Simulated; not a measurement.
# Which magnetic order has the lowest energy in RbMnF₃?

RbMnF₃, cubic, space group Pm3̄m (No. 221), a = 4.232 Å. Several collinear patterns were run to self-consistency, and a Heisenberg model was made from the exchange couplings of one of them. Level: PBE+U, with U = 4 eV on Mn d.

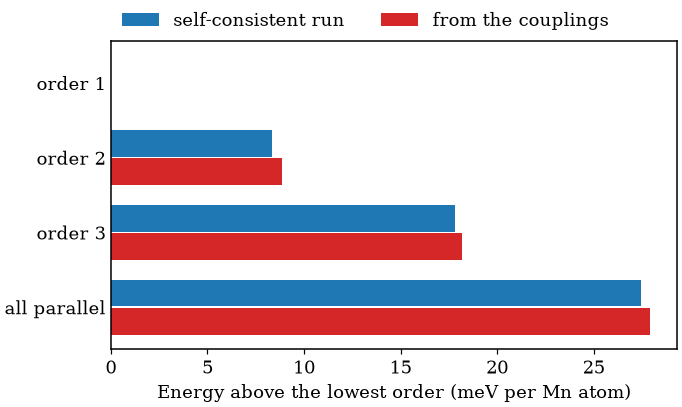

The table tells how many Mn neighbours at a given distance are antiparallel, for the strongest couplings that tell these orders apart (J in meV). Turning one neighbour from parallel to antiparallel adds 2J to the energy per atom.

| order | of 6 at 4.23 Å (J = −2.33) | of 12 at 5.99 Å (J = −0.03) | self-consistent (meV) | from couplings (meV) |
| --- | --- | --- | --- | --- |
| order 1 | 6 | 0 | 0.00 | 0.00 |
| order 2 | 4 | 8 | 8.32 | 8.86 |
| order 3 | 2 | 8 | 17.8 | 18.2 |
| all parallel | 0 | 0 | 27.5 | 27.9 |

Of the four collinear orders, order 1 is lowest, 8.32 meV under order 2. By the couplings that comes mainly from the neighbours at 4.23 Å, of which 6 point the other way in order 1 and 4 in order 2. The parallel order costs the most, 27.5 meV. Other patterns weren't tried. The couplings were taken from small rotations of the moments in the lowest state alone, yet they place the other orders to within 0.54 meV. The measured Néel temperature is about 83.5 K (arXiv:2110.13026). The cell is a computed one from the Materials Project, not a measured one.

What the underlying runs cost (PBE+U, spin-polarised, RbMnF3, cutoff 420 eV), all on 4 threads of Arm Neoverse V1, shared host:

| run | atoms | k-mesh | wall time |
| --- | --- | --- | --- |
| SCF | 5 | 6×6×6 | 3.2 s |
| SCF | 10 | 6×6×3 | 7 s |
| SCF | 10 | 6×3×6 | 9.4 s |
| SCF | 10 | 3×6×6 | 9.3 s |
| SCF, exchange couplings and bands, from a saved state | 10 | 3×6×6 | 7.2 min |

Each time is that of one step. Some steps read the files of earlier runs, which need not all be listed here.
